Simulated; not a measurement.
## BaOsO3 (Pm-3m): relaxing the cell for a phonon run

Wanted: the relaxed cell of BaOsO3 (Pm-3m).

Calculated with an electronic-structure code; DFT PBEsol, scalar-relativistic, plane waves, PAW; PAW set soft_1.

## (1) The starting structure

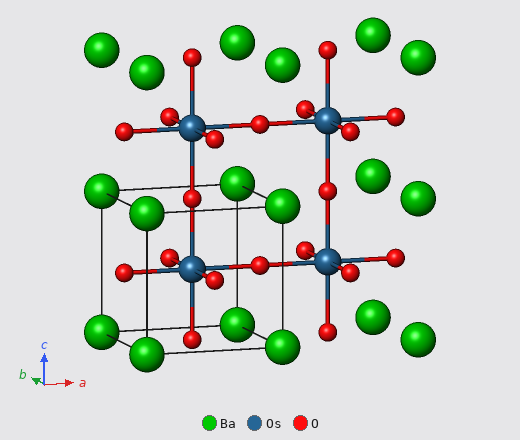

The starting structure, seen slightly off an axis (barium green, osmium blue, oxygen red). 2×1×2 cells are drawn. Some periodic images of atoms are drawn too.

## (2) A coarse first look

A quick single point on a coarse mesh tells whether the cell has a gap and how far it is from rest, which sets the k mesh and smearing that follow.

The input, input.yaml:

```yaml
crystal:
  lattice:
    - [4.06423, 0.0, 0.0]
    - [0.0, 4.06423, 0.0]
    - [0.0, 0.0, 4.06423]
  atoms:
    - { symbol: Ba, position: [0.0, 0.0, 0.0] }
    - { symbol: Os, position: [0.5, 0.5, 0.5], spin: 1.0 }
    - { symbol: O, position: [0.0, 0.5, 0.5] }
    - { symbol: O, position: [0.5, 0.0, 0.5] }
    - { symbol: O, position: [0.5, 0.5, 0.0] }
kpoints:
  mp_grid: { grid: [4, 4, 4] }
hamiltonian:
  xc: pbesol
  pseudopotentials: { kind: paw, paw: { folder: soft_1 }, xc_functional: pbe }
scf:
  occupations: { method: gaussian, width: 0.1 }
  lower_state_search: "off"
output:
  forces: true
  stress: true
  eigenvalues: true
  populations: true
magnetization:
  spin_polarized: true
```

Launch:

```bash
$ dft run input.yaml --threads 4 --pin off --max-ram 10240MiB --backend cpu --events-out ev --progress --plain --runs-dir out
```

Numbers of over 12 decimals in the logs are rounded to 6 here.

Output:

```text
Engine: dft, aarch64-unknown-linux-gnu
Pseudopotentials: kind: paw
Pseudopotential: Ba, paw, valence charge 10, recommended cutoff 420 eV (normal), soft_1/Ba.paw
Pseudopotential: Os, paw, valence charge 16, recommended cutoff 420 eV (normal), soft_1/Os.paw
Pseudopotential: O, paw, valence charge 6, recommended cutoff 420 eV (normal), soft_1/O.paw
[...]
k-point 9 ↓: bands = [... 18 lower, 11.0617, 11.0617, 14.5795, 14.5795, 14.5795, 17.6691, 17.6691, 17.6691, ... 2 higher]
--- Löwdin populations: 5 sites ---
  site symbol       q [e]    m [muB]
     0     Ba      8.2601    -0.0000
     1     Os     14.6917     0.0000
     2      O      6.8700     0.0000
     3      O      6.8700     0.0000
     4      O      6.8700     0.0000
  spilling = 0.009962 (of n_electrons = 44.000000)
[key lines of the parts left out:]
SCF converged after 18 iterations
Magnetization: 0.0000 μB (22.0000 up, 22.0000 down)
Free energy (F): -18798.724829 eV
Fermi energy:    13.687202 eV
P = ⅓ Tr σ = -10.8441 GPa (-108.441 kbar)
```

Elapsed: 2 s, on 4 threads of Arm Neoverse V1, shared host; peak memory 0.4 GiB.

This step gave:

```yaml
pressure: -10.84 GPa
volume_per_atom: 13.43 Å³
gap_on_the_k_mesh: 0 eV
```

The coarse mesh shows no gap and a pressure of -10.8 GPa.

## (3) Rough relaxation

A rough relaxation comes first, because large forces or stress need no tight tolerances yet.

The input, input.yaml:

```yaml
crystal:
  lattice:
    - [4.06423, 0.0, 0.0]
    - [0.0, 4.06423, 0.0]
    - [0.0, 0.0, 4.06423]
  atoms:
    - { symbol: Ba, position: [0.0, 0.0, 0.0] }
    - { symbol: Os, position: [0.5, 0.5, 0.5] }
    - { symbol: O, position: [0.0, 0.5, 0.5] }
    - { symbol: O, position: [0.5, 0.0, 0.5] }
    - { symbol: O, position: [0.5, 0.5, 0.0] }
kpoints:
  mp_grid: { grid: [6, 6, 6] }
hamiltonian:
  xc: pbesol
  pseudopotentials: { kind: paw, paw: { folder: soft_1 }, xc_functional: pbe }
scf:
  occupations: { method: gaussian, width: 0.1 }
output:
  forces: true
  stress: true
  eigenvalues: true
relax:
  adjacent_minimum: "off"
  f_tol: 0.05
  max_steps: 80
  cell: { stress_tol: 0.5 }
```

Output:

```text
[...]
Crystal: 5 atoms, lattice volume = 67.133 Å³
Basis set: ecut = 420 eV, 1357 PW (Γ), exchange–correlation on 60×60×60 points (8 copies of the dense FFT grid, shifted against one another)
Bands: 27, of which v1, the nominal top of the filled ones, is band 22 counted from 1 (21 counted from 0)
Symmetry: 48 space group operations
[...]
k-points: 20 of 216
[...]
cell:  # Å, volume = 63.3030 Å³
    - [3.985427, 0, 0]
    - [0, 3.985427, 0.0]
    - [0, 0, 3.985427]
  atoms:
    - { symbol: Ba, position: [0, 0, 0] }
    - { symbol: Os, position: [0.500000, 0.500000, 0.500000] }
    - { symbol: O, position: [0, 0.500000, 0.500000] }
    - { symbol: O, position: [0.500000, 0, 0.500000] }
    - { symbol: O, position: [0.500000, 0.500000, 0] }
[key lines of the parts left out:]
SCF converged after 7 iterations
Free energy (F): -18798.839839 eV
Fermi energy:    14.881026 eV
P = ⅓ Tr σ = -0.0238 GPa (-0.238 kbar)
```

The job ended after 5.4 s (4 threads; peak memory 0.46 GiB).

The steps of the relaxation:

```tsv
step	energy less that of the first step (eV)	largest force component (eV/Å)	pressure (GPa)	volume (Å³)
1	0.0000	0.0000	-10.50	67.13
2	-0.1312	0.0000	3.78	62.25
3	-0.1404	0.0000	-0.39	63.47
4*	-0.1327	0.0000	-0.57	63.47
5	-0.1335	0.0000	-0.02	63.30
6*	-0.1331	0.0000	-0.02	63.30
```

Relaxation steps marked * repeat the geometry before them on a plane-wave basis chosen anew for their cell, so energy and pressure can jump there.

Forces are held to the 48 operations that the run works with; a distortion that breaks them can't arise in this run.

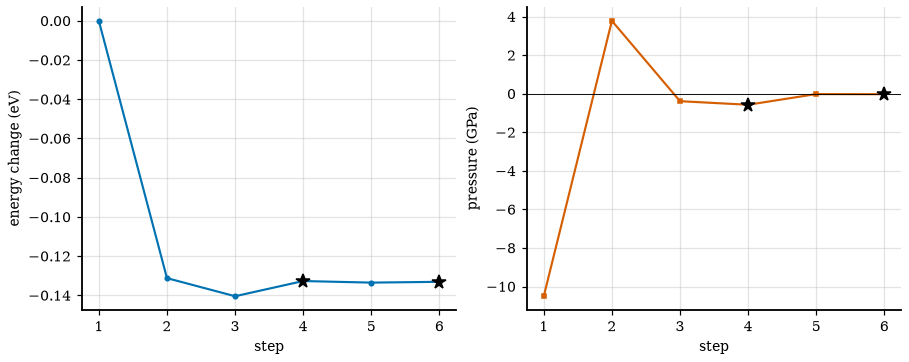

Energy and pressure along the relaxation. Stars mark steps on a basis chosen anew.

```tsv
conventional cell, symmetrised	before	after	change
a (Å)	4.064	3.985	-1.9 %
b (Å)	4.064	3.985	-1.9 %
c (Å)	4.064	3.985	-1.9 %
volume (Å³/atom)	13.43	12.66	-5.7 %
```

Final coordinates:

```
Ba Os O
1.0
     3.98543    0.00000    0.00000
     0.00000    3.98543    0.00000
     0.00000    0.00000    3.98543
Ba Os O
1 1 3
Direct
  0.00000 0.00000 0.00000
  0.50000 0.50000 0.50000
  0.00000 0.50000 0.50000
  0.50000 0.00000 0.50000
  0.50000 0.50000 0.00000
```

This step gave:

| Property | Result |
| --- | --- |
| pressure | -0.02379 GPa |
| volume per atom | 12.66 Å³ |

In this step the volume went from 13.43 to 12.66 Å³/atom.

## (4) Relaxation

Harmonic phonons are second derivatives at a point where the forces vanish, and they are wanted at zero stress, so atoms and cell are relaxed first.

input.yaml: that of step 3 with these lines changed.

```diff
@@ -2,5 +2,5 @@
   lattice:
-    - [4.06423, 0.0, 0.0]
-    - [0.0, 4.06423, 0.0]
-    - [0.0, 0.0, 4.06423]
+    - [3.9854267516, 0.0, 0.0]
+    - [0.0, 3.9854267516, 0.0]
+    - [0.0, 0.0, 3.9854267516]
   atoms:
@@ -12,3 +12,3 @@
 kpoints:
-  mp_grid: { grid: [6, 6, 6] }
+  mp_grid: { grid: [10, 10, 10] }
 hamiltonian:
@@ -22,6 +22,10 @@
   eigenvalues: true
+  write_density: true
+  write_potential: true
+  elf: true
+  volumetric_format: npy
 relax:
   adjacent_minimum: "off"
-  f_tol: 0.05
+  f_tol: 0.005
   max_steps: 80
-  cell: { stress_tol: 0.5 }
+  cell: { stress_tol: 0.05 }
```

Output:

```text
[...]
Crystal: 5 atoms, lattice volume = 63.303 Å³
Basis set: ecut = 420 eV, 1237 PW (Γ), exchange–correlation on 54×54×54 points (8 copies of the dense FFT grid, shifted against one another)
Bands: 27, of which v1, the nominal top of the filled ones, is band 22 counted from 1 (21 counted from 0)
[... 1 set-up line as in the run before ...]
[...]
k-points: 56 of 1000
[...]
SCF iter   1: F=—  HF=-18800.214862 eV  |F-HF|=—  |Δ(HF+E_count)|=         —  Δρ=7.58e-2  dr2=4.77e0  ethr=3.10e-3  ⟨swp⟩=8.4  Hψ=7787  notcnv=0
[...]
SCF iter   8: F=-18798.828166 eV  HF=-18798.828166 eV  |F-HF|=1.80e-9  |Δ(HF+E_count)|=   3.68e-7  Δρ=7.05e-6  dr2=2.83e-8  ethr=2.27e-10  ⟨swp⟩=12.6  Hψ=11695  notcnv=0
SCF 1 converged in 8 iterations: F = -18798.828166 eV  dr2 = 2.83e-8
[...]
relax step   1: F+E_penalty+E_count = -18798.82816560 eV  Δ(F+E_penalty+E_count) = +0.000e0 eV  max|allowed force component| = 9.670e-29 eV/Å  Δτ_max = 0.0000 Å  P = +0.072 GPa  Ω = 63.303 Å³  (8 SCF iters, dr2 threshold 1.00e-7 eV, accepted)
Crystal: 5 atoms, lattice volume = 63.330 Å³
[...]
SCF iter   6: F=-18798.828092 eV  HF=-18798.828092 eV  |F-HF|=0.00e0  |Δ(HF+E_count)|=  7.28e-12  Δρ=5.27e-8  dr2=1.63e-12  ethr=1.00e-12  ⟨swp⟩=4.8  Hψ=6769  notcnv=0
SCF 2 converged in 6 iterations: F = -18798.828092 eV  dr2 = 1.63e-12
relax step   2: F+E_penalty+E_count = -18798.82809240 eV  Δ(F+E_penalty+E_count) = +7.320e-5 eV  max|allowed force component| = 7.085e-30 eV/Å  Δτ_max = 0.0000 Å  P = -0.017 GPa  Ω = 63.330 Å³  energy of the carried Pulay correction = -7.783e-5 eV  (6 SCF iters, accepted)
[...]
SCF iter   8: F=-18798.828173 eV  HF=-18798.828173 eV  |F-HF|=7.28e-12  |Δ(HF+E_count)|=    0.00e0  Δρ=7.69e-9  dr2=1.65e-14  ethr=1.00e-12  ⟨swp⟩=3.0  Hψ=4950  notcnv=0
SCF 3 converged in 8 iterations: F = -18798.828173 eV  dr2 = 1.65e-14
relax step   3: F+E_penalty+E_count = -18798.82817253 eV  Δ(F+E_penalty+E_count) = -8.012e-5 eV  max|allowed force component| = 5.305e-30 eV/Å  Δτ_max = 0.0000 Å  P = -0.016 GPa  Ω = 63.330 Å³  stress off target by 1.57e-2 GPa  SCF on the basis re-selected at this cell (its energy is not comparable with the rows above)  (8 SCF iters)
basis re-selected at this cell: Δ(F+E_penalty+E_count) = -8.012e-5 eV, ΔP = +0.002 GPa vs the last step (what re-selecting the basis moved, of the pressure what is left beyond the Pulay correction that the steps carried, after the strain that the cell walked since its last selection, with what the two solves' SCF thresholds leave and, on support functions, any second-order correction that the steps lacked; it is no m [...]
SCF converged after 8 iterations
Free energy (F): -18798.828173 eV
[...]
Internal energy: -18798.806436 eV  (E = F + TS)
E sigma→0 (E₀):  -18798.817304 eV
Entropy (-TS):   -0.021737 eV (-4.347 meV/atom)
Fermi energy:    14.854500 eV
[...]
--- Stress (GPa, compression-positive) ---
       -0.015691       0.000000       0.000000
        0.000000      -0.015691       0.000000
        0.000000       0.000000      -0.015691
  P = ⅓ Tr σ = -0.0157 GPa (-0.157 kbar)
--- Band table (eV; the first three rows and the last of 56) ---
  k-point 0: bands = [... 18 lower, 11.6405, 11.6405, 11.8298, 11.8298, 11.8298, 15.2750, 15.2750, 17.3082, ... 1 higher]
  k-point 1: bands = [... 18 lower, 11.4391, 11.4391, 11.8404, 12.4122, 12.4122, 15.2759, 15.7722, 17.4924, ... 1 higher]
  k-point 2: bands = [... 18 lower, 11.2707, 11.2707, 11.8684, 13.2419, 13.2419, 15.2782, 16.6441, 17.9785, ... 1 higher]
  k-point 55: bands = [... 18 lower, 11.9680, 11.9680, 15.8987, 15.8987, 15.8987, 18.8429, 18.8429, 18.8429, ... 1 higher]
--- Relaxed structure (2 steps of the walk, 2 accepted, 1 SCFs on fresh bases) ---
[...]
cell:  # Å, volume = 63.3301 Å³
    - [3.985994, 0, 0]
    - [0, 3.985994, 0.0]
    - [0.0, 0.0, 3.985994]
  atoms:
    - { symbol: Ba, position: [0, 0, 0] }
    - { symbol: Os, position: [0.5, 0.5, 0.5] }
    - { symbol: O, position: [0, 0.5, 0.5] }
    - { symbol: O, position: [0.5, 0, 0.5] }
    - { symbol: O, position: [0.5, 0.5, 0] }
```

Elapsed: 6.7 s, on 4 threads; peak memory 0.51 GiB.

Little changed from the start: no atom moved by 0.005 Å and no cell edge by 0.1 %.

This step gave:

| Item | Value |
| --- | --- |
| pressure | -0.01569 GPa |
| volume per atom | 12.67 Å³ |

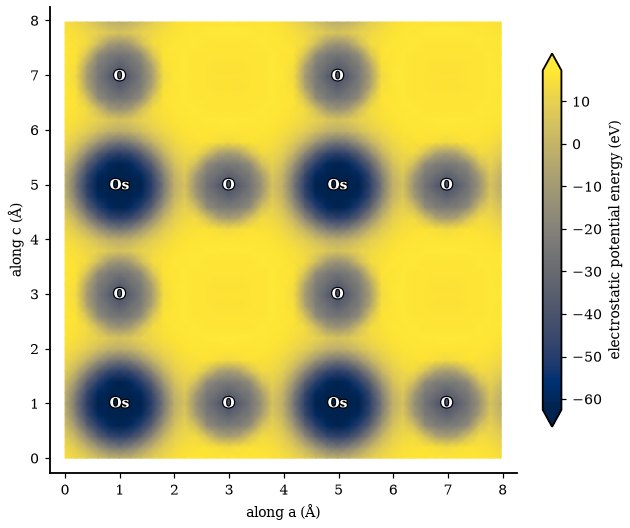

Electrostatic potential energy in the ac plane at fractional y = 0.500, with atoms of Os and O within 0.2 Å of it. With pseudopotentials it is smooth inside the atoms' cores, unlike the true potential. The map starts off the cell's origin, so that atoms lie inside it.

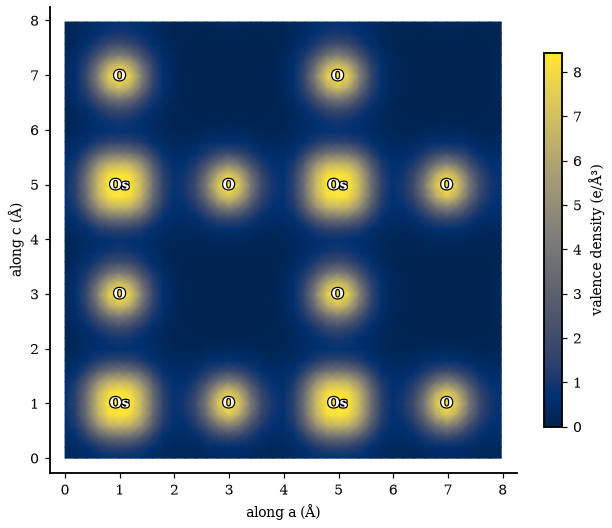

Valence density in the ac plane at fractional y = 0.500, with atoms of Os and O within 0.2 Å of it. It is the smooth field of the valence electrons, not physical close to the nuclei. The map starts off the cell's origin, so that atoms lie inside it.

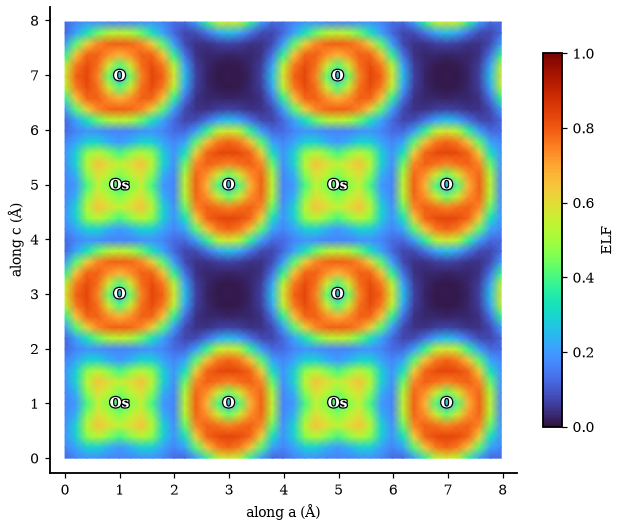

ELF in the ac plane at fractional y = 0.500, with atoms of Os and O within 0.2 Å of it. It is the smooth field of the valence electrons, not physical close to the nuclei. The map starts off the cell's origin, so that atoms lie inside it.

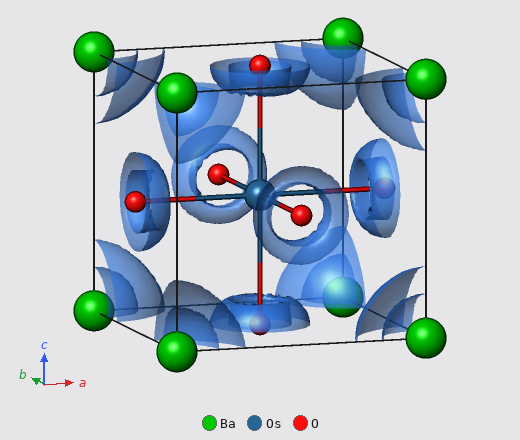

Surface of ELF = 0.8.

In this step the volume went from 12.66 to 12.67 Å³/atom.

## (5) Relaxing to small forces for the phonons

Phonons need a cell at rest on their own settings, so the relaxation is repeated with tight tolerances on forces and stress on the k mesh and occupations of the first response run.

The input, input.yaml:

```yaml
crystal:
  lattice:
    - [3.9859941727, 0.0, 0.0]
    - [0.0, 3.9859941727, 0.0]
    - [0.0, 0.0, 3.9859941727]
  atoms:
    - { symbol: Ba, position: [0.0, 0.0, 0.0] }
    - { symbol: Os, position: [0.5, 0.5, 0.5] }
    - { symbol: O, position: [0.0, 0.5, 0.5] }
    - { symbol: O, position: [0.5, 0.0, 0.5] }
    - { symbol: O, position: [0.5, 0.5, 0.0] }
kpoints:
  mp_grid: { grid: [12, 12, 12] }
hamiltonian:
  xc: pbesol
  pseudopotentials: { kind: paw, paw: { folder: soft_1 }, xc_functional: pbe }
scf:
  occupations: { method: methfessel_paxton, width: 0.2 }
output:
  forces: true
  stress: true
  eigenvalues: true
relax:
  adjacent_minimum: "off"
  f_tol: 0.001
  max_steps: 60
  cell: { stress_tol: 0.01 }
```

Output:

```text
[...]
Crystal: 5 atoms, lattice volume = 63.330 Å³
Basis set: ecut = 420 eV, 1237 PW (Γ), exchange–correlation on 54×54×54 points (8 copies of the dense FFT grid, shifted against one another)
Bands: 27, of which v1, the nominal top of the filled ones, is band 22 counted from 1 (21 counted from 0)
[... 1 set-up line as in the run before ...]
[...]
k-points: 84 of 1728
[...]
--- Relaxed structure (1 steps of the walk, 1 accepted, 1 SCFs on fresh bases) ---
[...]
cell:  # Å, volume = 63.3301 Å³
    - [3.9859941727, 0.0, 0.0]
    - [0.0, 3.9859941727, 0.0]
    - [0.0, 0.0, 3.9859941727]
  atoms:
    - { symbol: Ba, position: [0.0, 0.0, 0.0] }
    - { symbol: Os, position: [0.5, 0.5, 0.5] }
    - { symbol: O, position: [0.0, 0.5, 0.5] }
    - { symbol: O, position: [0.5, 0.0, 0.5] }
    - { symbol: O, position: [0.5, 0.5, 0.0] }
[key lines of the parts left out:]
SCF converged after 7 iterations
Free energy (F): -18798.818853 eV
Fermi energy:    14.849717 eV
P = ⅓ Tr σ = -0.0053 GPa (-0.053 kbar)
```

Run time: 6.5 s. Hardware: 4 threads; peak memory 0.53 GiB; 24 s of CPU time.

Little changed from the start: no atom moved by 0.005 Å and no cell edge by 0.1 %.

Numbers from this step:

```
pressure : -0.005292 GPa
```

The forces vanish by symmetry and the pressure is -0.005 GPa, within the tolerances set. The cell now holds 12.67 Å³/atom.

## (6) Outcome

| Item | Value |
| --- | --- |
| space group after relaxation (within 0.01 Å) | Pm-3m |
| lattice constant a | 3.986 Å |
| lattice constant b | 3.986 Å |
| lattice constant c | 3.986 Å |
| volume per atom | 12.7 Å³ |

**Reading.** The forces vanish by symmetry and the pressure is -0.005 GPa, within the tolerances set. The cell now holds 12.67 Å³/atom. The relaxation keeps the symmetry of its start, so it says nothing on stability against lower symmetry. Some magnetic starts kept moments in single points, but the one carried on lost them, and the others were not relaxed, so the runs shown are non-magnetic; if the real compound is magnetic, its cell and modes can differ much. Spin-orbit coupling is left out, which can matter for the heavy elements here. The PAW files were made for PBE and serve the other functionals too.

[Logs are printed without paths, hosts, clocks, repeated set-up lines and the standing remarks that a program may print on its own settings, such as how far it seeks lower states.]

[Hosts, paths, dates, database ids (printed as entryN), source tags and the programs' standing remarks are cut or masked in the printed files.]
